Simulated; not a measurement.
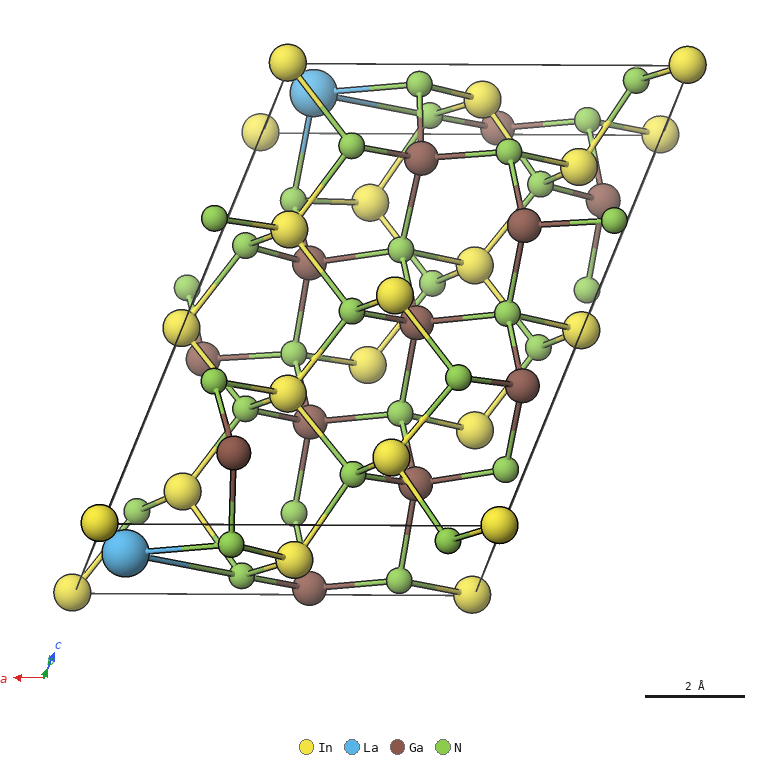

Fig. 1: The structure (ball-and-stick view of the cell of the calculation, seen at an oblique angle). An atom can appear more than once, as a periodic image.

Single-point calculation of LaIn12Ga11N24 (part 1 of 2)

The run: single-point calculation of LaIn12Ga11N24 (defect cell, 48 atoms in the cell). Method and program: DFT PBE, scalar-relativistic, plane waves, PAW, spin-polarised.

The structure derives from a Materials Project entry.

What the program printed:
```
Warning: checkpoint.read: spin seed differs: saved 61201c2e7480…, current 083a080d8c0e…; the loaded state replaces the seed-built initial guess (but the starting_ns of a DFT+U solve that opens without the state's occupation matrices), so the run may converge into the producing seed's basin, or, where the symmetry group that follows from this deck's starting moments and starting_ns does not hold the saved magnetisation, lose that magnetisation at its first build. Where atoms have moved since the state was saved, this difference can also decide whether moments are moved with them. A self-consistent run of this deck without the state starts from its starting moments and, under a DFT+U term, its starting_ns
La: projections on atomic orbitals take those of the free atom [Kr 4d10] 4f0 5s2 5p6 5d1 6s2, of charge +0.00 (hamiltonian.pseudopotentials.projection_atoms); the dataset's partial waves leave at most 1.9e-5 of an orbital's norm unspanned inside its sphere
scf.n_extra_bands = 18 over 215 filled bands (N_el = 430.0): the run solves 233 bands
Engine: dft, aarch64-unknown-linux-gnu
Pseudopotentials: kind: paw
Pseudopotential: In, paw, valence charge 13, recommended cutoff 420 eV (normal), In.paw
Pseudopotential: La, paw, valence charge 11, recommended cutoff 420 eV (normal), La.paw
Pseudopotential: Ga, paw, valence charge 13, recommended cutoff 420 eV (normal), Ga.paw
Pseudopotential: N, paw, valence charge 5, recommended cutoff 420 eV (normal), N.paw
Functional definition: PBE
  parameter kappa = 0.804
  parameter beta = 0.06672455060314922
  exchange = pbe_x(kappa = kappa, mu = beta*pi^2/3)
  correlation = pbe_c(beta = beta)
Crystal: 48 atoms, lattice volume = 666.664 Å³
Basis set: ecut = 420 eV, 13015 PW (Γ), exchange–correlation on 120×120×160 points (8 copies of the dense FFT grid, shifted against one another)
Bands: 233, of which v1, the nominal top of the filled ones, is band 215 counted from 1 (214 counted from 0)
Symmetry: 1 space group operations
Space group: P1 (ITA 1), of the structure as read, at distance tolerance 8.7e-5 Å
k-points: 8
Non-local potential: In, projectors of the file, l = 0: 2, l = 1: 2, l = 2: 2, l = 3: 2
Non-local potential: La, projectors of the file, l = 0: 3, l = 1: 2, l = 2: 2, l = 3: 3
Non-local potential: Ga, projectors of the file, l = 0: 2, l = 1: 2, l = 2: 3, l = 3: 1
Non-local potential: N, projectors of the file, l = 0: 2, l = 1: 2, l = 2: 1
PAW form: soft (Blöchl's): semilocal exchange-correlation on the pseudo side does not see the compensation charge
PAW one-centre angular grid: In, 590 points (default); XC on 64 Gauss nodes
PAW one-centre angular grid: La, 590 points (default); XC on 64 Gauss nodes
PAW one-centre angular grid: Ga, 590 points (default); XC on 64 Gauss nodes
PAW one-centre angular grid: N, 110 points (default); XC on 64 Gauss nodes
Initial density: read from a saved state, or passed on in memory by an earlier SCF of this step, an earlier step, the calling program or the single point that the run made first
Stability of the state it starts from, as read at its close in the collinear treatment: not read negative (Ritz values of 1 − χ₀K, real part plus size of imaginary part, from 0.93 to 1.0, by its mixing steps under no symmetry); its run was given moments
Initial wavefunctions: pseudopotential atomic-orbital guess
Functional: x = pbe(κ = 0.804, μ = 0.2195149727645171), c = pbe(β = 0.06672455060314922)
iter 1 solved again at ethr=3.09e-9 eV; its pass at ethr=3.10e-3 eV (dr2=1.33e-5 eV) is discarded
SCF iter   1: F=—  HF=-124259.335440 eV  |F-HF|=—  |Δ(HF+E_count)|=         —  Δρ=5.42e-7 (↑5.38e-7 ↓5.42e-7)  dr2=9.39e-9  dr2_m=4.46e-13  M=0.000 μB ∫|m|=0.000 μB  β_m=0.30  ethr=3.09e-9  ⟨swp⟩=4.4  Hψ=30350  notcnv=0
preconditioner: auto → Resta (q_TF=auto, 2.536 Å⁻¹)  ε∞=5.8  [insulator: Δε(μ)=0.468 eV  Ē_g=13.518 eV  σ=0.050 eV  W_gap=1.00  n_scr=192 (ndim 8)  ℏωp=29.8 eV  f_vac=0.010  D(μ)=0.00/eV (n_scr^D=0)  ε∞_Penn≈5.8]
spin=Collinear: Resta preconditioning applied to the charge; magnetization (m = ρ↑ − ρ↓) channel mixes plain (no charge-response kernel on spin).
SCF iter   2: F=-124259.335440 eV  HF=-124259.335440 eV  |F-HF|=2.40e-9  |Δ(HF+E_count)|=   3.67e-9  Δρ=3.41e-7 (↑3.41e-7 ↓3.41e-7)  dr2=4.04e-9  dr2_m=2.86e-13  M=0.000 μB ∫|m|=0.000 μB  ethr=2.18e-12  ⟨swp⟩=6.4  Hψ=14710  notcnv=0
SCF 1 converged in 2 iterations: F = -124259.335440 eV  dr2 = 4.04e-9
  greatest PAW one-centre occupation: 0.995 electrons in one spin orbital (limit 2), on the Ga atom at site 22 (counted from 0), in its partial waves of l = 2
NSCF: frozen V_eff on 8 k-points
SCF converged after 2 iterations
Magnetization: 0.0000 μB (215.0000 up, 215.0000 down)
Absolute magnetization: 0.0000 μB (∫|ρ↑−ρ↓|, with the PAW one-centre terms)
Spin contamination: 0.0000 ħ² per cell (⟨S²⟩ above its minimum at these occupations)
Per-site moments (μB) at R_I (Å): [(9.269375431790456e-10, 0.8711697770262352), (4.836031841865806e-10, 0.8695104718989957), (9.303171073501789e-10, 0.8692700231400246), (5.224712814538242e-10, 0.8665878488674968), (-4.725507854525167e-10, 0.8744081249621746), (-3.664129373877029e-10, 0.8723402860925883), (-4.4362251233396716e-10, 0.8741074327930826), (-3.61735188673221e-10, 0.8741169852588514), (-4.528829993038618e-10, 0.8744429374298007), (-3.7652795382731724e-10, 0.8723288587919922), (5.61036740506599e-10, 0.8665782125575899), (9.252342381908054e-10, 0.8692824839677482), (1.9577958673679345e-8, 0.9458170389203057), (-1.885804799437612e-9, 0.8211192333951933), (1.6665605533587132e-9, 0.800995162957879), (2.0384913765785713e-9, 0.8018779153268768), (-3.6483794605909145e-10, 0.797732998180098), (1.9861847891376467e-9, 0.8043644334772118), (-6.615916625109741e-10, 0.8016938843028071), (-6.364445483999765e-10, 0.801697115394333), (-1.768319941415755e-10, 0.797699648347375), (1.891863500166238e-9, 0.8043371700523153), (2.1551340635500434e-9, 0.8018354732049381), (1.7786657937218598e-9, 0.8009543923502598), (2.3919428767920806e-8, 0.8211192333951933), (-1.0576017193323885e-7, 0.8665782125575899), (1.3123182472997564e-8, 0.8018779153268768), (1.4986439057855213e-8, 0.800995162957879), (6.294622283533951e-9, 0.8043644334772118), (8.297848843005895e-9, 0.797732998180098), (6.47165116928712e-11, 0.801697115394333), (-7.2768886998435e-10, 0.8016938843028071), (6.612797225701696e-9, 0.8043371700523153), (1.0639462562854373e-8, 0.797699648347375), (1.4222963350825093e-8, 0.8009543923502598), (1.3238038680614182e-8, 0.8018354732049381), (-1.1856629983570752e-7, 0.8171385841561273), (2.602246338399887e-8, 0.8447473008707476), (-1.1091566509682775e-7, 0.8133751558739615), (2.4425897922782022e-8, 0.8263521143766321), (1.3372795677433525e-8, 0.8263629108500824), (9.025054304667011e-9, 0.8410473938130749), (1.10579936124255e-8, 0.8249345362792255), (9.838889359589053e-9, 0.8249681442952529), (1.1882094804430489e-8, 0.8263524026715122), (6.9163810756895055e-9, 0.8409572616855476), (2.4412246925895268e-8, 0.826304251433798), (-1.0999775275279524e-7, 0.8134179869352427)]
Free energy (F): -124259.335440 eV
Harris-Foulkes:  -124259.335440 eV  (|F-HF|=2.40e-9)
Internal energy: -124259.335440 eV  (E = F + TS)
E sigma→0 (E₀):  -124259.335440 eV
Fermi energy:    9.842484 eV
--- Per-component energies (eV) ---
  E_band       = -125.471627
  E_kinetic    = 7517.871969
  E_local      = -38275.793618  (includes V_loc(G=0)·N_el)
  E_nonlocal   = 10342.361347
  E_hartree    = 16453.766333
  E_xc         = -4905.708191
  E_vxc        = -3790.588950  (∫ρ·V_xc dr)
  E_paw        = -80293.934797  (= ΣΔE_a)
  E_vpaw       = -8826.858013  (= ΣTr[D̂ρ^β])
  E_aug_tail   = 0.001376  (compensation charges beyond the density's cutoff)
  E_ewald      = -35097.899858
  E_smearing   = -0.000000  (= −TS)
  E_closure    = 0.000000  (closes the sum)
  Σ components = -124259.335440   (vs F -124259.335440, Δ=0.00e0)
--- Forces (eV/Å), atoms counted from 1 ---
  atom   1  In    -0.00619996     0.00490864     0.00016328
  atom   2  In     0.00077524     0.00120485    -0.00362288
  atom   3  In     0.00127978    -0.00233122     0.01149049
  atom   4  In    -0.00209119    -0.00002087    -0.00239030
  atom   5  In     0.00163785     0.00112918    -0.00159278
  atom   6  In    -0.00033770     0.00100933     0.00384883
  atom   7  In     0.00142187     0.00152295     0.00077064
  atom   8  In    -0.00202704    -0.00254938    -0.00096296
  atom   9  In     0.00014128    -0.00348406    -0.00186271
  atom  10  In    -0.00131984    -0.00147288     0.00436799
  atom  11  In    -0.00030665     0.00159381    -0.00295489
  atom  12  In     0.00291624     0.00026216     0.01033740
  atom  13  La     0.01128635    -0.00712696     0.00915801
  atom  14  Ga     0.00520812    -0.00117498     0.00104495
  atom  15  Ga    -0.00969794     0.00673220    -0.00951770
  atom  16  Ga    -0.00437613    -0.00037586    -0.00661104
  atom  17  Ga     0.00372241    -0.00501552    -0.00001234
  atom  18  Ga     0.00351841     0.00378125    -0.00786964
  atom  19  Ga    -0.00322537     0.00133655     0.00420108
  atom  20  Ga    -0.00246166    -0.00003164     0.00391407
  atom  21  Ga     0.00371084    -0.00209036     0.00105195
  atom  22  Ga    -0.00138165    -0.00380489    -0.00694918
  atom  23  Ga    -0.00029327     0.00245421    -0.00482054
  atom  24  Ga    -0.01007635     0.00614955    -0.00784408
  atom  25  N     -0.00054647    -0.00022769    -0.01157230
  atom  26  N      0.00112162    -0.00083409     0.01139903
  atom  27  N      0.00194289    -0.00147921     0.00428711
  atom  28  N      0.00320194     0.00170322     0.00128148
  atom  29  N     -0.00082697     0.00104378     0.00338925
  atom  30  N     -0.00042003     0.00044528     0.00305935
  atom  31  N     -0.00127424     0.00204123    -0.00146805
  atom  32  N     -0.00035869     0.00067702    -0.00118972
  atom  33  N     -0.00178800     0.00010136     0.00388628
  atom  34  N     -0.00003620     0.00148671     0.00141857
  atom  35  N      0.00105306    -0.00414288     0.00100639
  atom  36  N      0.00163688     0.00003334     0.00428536
  atom  37  N      0.00499571    -0.00285455    -0.00530703
  atom  38  N      0.00025812    -0.00182424    -0.00424152
  atom  39  N      0.00090568     0.00489579    -0.00398593
  atom  40  N      0.00112129     0.00396828    -0.00221059
  atom  41  N      0.00081809     0.00233932     0.00261189
  atom  42  N      0.00158536    -0.00084191     0.00057453
  atom  43  N      0.00176464     0.00051194     0.00056306
  atom  44  N      0.00119531    -0.00227300     0.00116515
  atom  45  N      0.00035010    -0.00098430     0.00220528
  atom  46  N      0.00188920     0.00039266     0.00055836
  atom  47  N     -0.00412703    -0.00237924    -0.00157362
  atom  48  N     -0.00628461    -0.00440528    -0.00349319
  max |Σ_I F_I| component: 1.32e-5 eV/Å
--- Band table (eV; the first three rows and the last of 16) ---
  k-point 0 ↑: bands = ["-20.9238", "-6.1456", "-5.9780", "-5.9482", "-5.5202", "-5.4515", "-5.4441", "-5.4307", "-5.4173", "-5.4161", "-5.4017", "-5.3713", "-5.3706", "-5.3501", "-5.3398", "-5.2690", "-5.2027", "-5.1962", "-5.1341", "-5.1327", "-5.1273", "-5.0367", "-5.0120", "-5.0099", "-4.9045", "-4.3019", "-4.2650", "-4.2535", "-4.0569", "-4.0543", "-4.0451", "-4.0412", "-4.0270", "-3.9897", "-3.9867", "-3.9784", "-3.9784", "-3.9747", "-3.9639", "-3.9616",
      "-3.9611", "-3.9552", "-3.9496", "-3.9423", "-3.9412", "-3.9373", "-3.9209", "-3.9154", "-3.9085", "-3.9051", "-3.9030", "-3.9022", "-3.8961", "-3.8923", "-3.8920", "-3.8855", "-3.8826", "-3.8728", "-3.8665", "-3.8595", "-3.8538", "-3.8531", "-3.8470", "-3.8404", "-3.8402", "-3.8369", "-3.8312", "-3.8124", "-3.7703", "-3.7660", "-3.7622", "-3.7556", "-3.7485", "-3.7343", "-3.7261", "-3.7162", "-3.7055", "-3.7042", "-3.6930", "-3.6928",
      "-3.6359", "-3.6340", "-3.6205", "-3.6159", "-3.6111", "-3.5978", "-3.5894", "-3.5842", "-3.5697", "-3.5695", "-3.5552", "-3.5511", "-3.5486", "-3.5428", "-3.5364", "-3.5319", "-3.5224", "-3.5054", "-3.5025", "-3.4915", "-3.4909", "-3.4864", "-3.4828", "-3.4824", "-3.4777", "-3.4730", "-3.4518", "-3.4276", "-3.4213", "-3.4080", "-3.3995", "-3.3817", "-3.3759", "-3.3750", "-3.3704", "-3.3699", "-3.3636", "-3.2939", "-3.2859", "-3.2760",
      "-3.0869", "-3.0812", "-2.8172", "-2.7669", "-2.6688", "-2.5539", "-2.3812", "-2.3727", "-2.3629", "-2.2254", "-2.1487", "-2.1291", "-2.0822", "-1.9820", "-1.7466", "-1.7315", "-1.6110", "-1.5988", "-1.4757", "-1.3843", "-1.3696", "-1.3182", "-1.1290", "3.3083", "3.3895", "3.5329", "3.7395", "3.9502", "4.0059", "4.0172", "4.0980", "4.2538", "4.5245", "4.5699", "4.6610", "4.6843", "4.8651", "5.0352", "5.0712", "5.1611",
      "5.1633", "5.3120", "5.4052", "5.4232", "5.4666", "5.7439", "5.8080", "5.9440", "6.3583", "6.3891", "6.7717", "6.9659", "6.9758", "7.0003", "7.0577", "7.1632", "7.2464", "7.2726", "7.2920", "7.2943", "7.3066", "7.4491", "7.4584", "7.4748", "7.4963", "7.5191", "7.5500", "7.5793", "7.6006", "7.6299", "7.9441", "7.9633", "8.0119", "8.0292", "8.0469", "8.0540", "8.1126", "8.1944", "8.1982", "8.2011",
      "8.2646", "8.2966", "8.3490", "8.4878", "8.6104", "8.6172", "8.7013", "8.7192", "8.7611", "9.0178", "9.0920", "9.1289", "9.3362", "9.6042", "9.6071", "10.0755", "12.7121", "12.7258", "12.8418", "12.9937", "13.1411", "13.1925", "13.2522", "13.3278", "13.3311", "13.4167", "13.4735", "13.6716", "13.7578", "13.8825", "13.9819", "14.0236", "14.0349"]
```

Run time: the run behind this (48 atoms in its input, 2 SCF iterations) took 7.6 min of wall time on 8 threads of Arm Neoverse N1, with a peak memory of 7.9 GiB. Command: `dft run input.yaml --threads 8 --pin off --max-ram 16384MiB --backend cpu --events-out ev --progress --plain --runs-dir out`. The host was shared, and the program was a development build.
